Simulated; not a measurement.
# TlCl: from ε₂ to the dielectric constant ε∞

TlCl (space group Pm3̄m, No. 221), with a = 3.834 Å. The response was computed with PBE, from independent transitions between the bands, on a mesh of 10 × 10 × 10 k-points, with Gaussian lines of 0.17 eV full width.

All transitions between bands add to the electrons' share of the dielectric constant, ε∞, each weighted by the inverse of its energy.

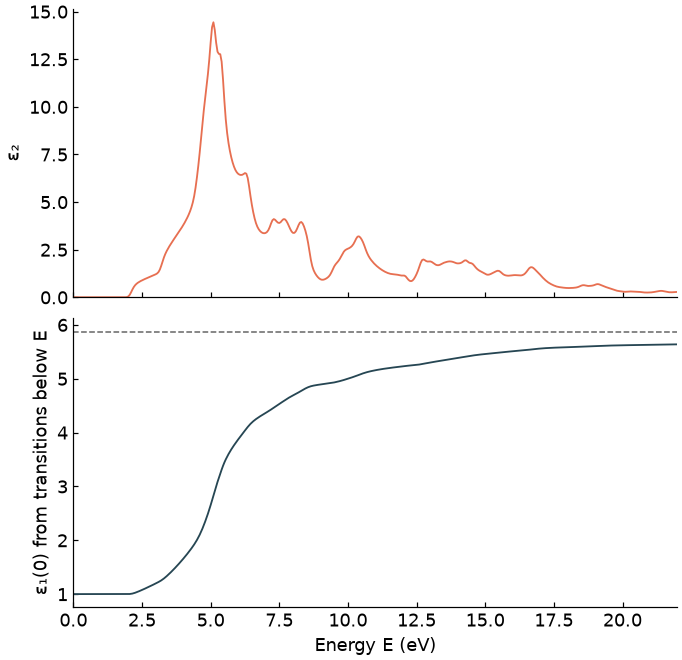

The lower curve adds up the transitions by ε₁(0) = 1 + (2/π) ∫ ε₂(E)/E dE, from zero to the energy on the axis. The dashed line marks where the run's own curve of ε₁ starts, 5.87. Half of what exceeds 1 is reached at 5.5 eV; transitions above 8 eV add 1.18. The integral ends at 5.64, so a small part comes from transitions beyond the plot. Weighted with E instead of 1/E, the same integral counts electrons: up to 22 eV it comes to 10.2 electrons for each TlCl.

Without local fields ε∞ as a rule comes out larger than with them. Excitons are missing, so measured absorption is stronger near its onset. PBE as a rule gives too small a gap, while the missing spin–orbit coupling, sizeable for Tl, as a rule widens it.

Measured cost: 5.5 s on 4 threads of Intel Xeon Platinum 8488C (Sapphire Rapids), shared host (SCF and optical response, PBE, TlCl, 2 atoms, k-mesh 6×6×6, cutoff 420 eV, dense mesh 10×10×10).
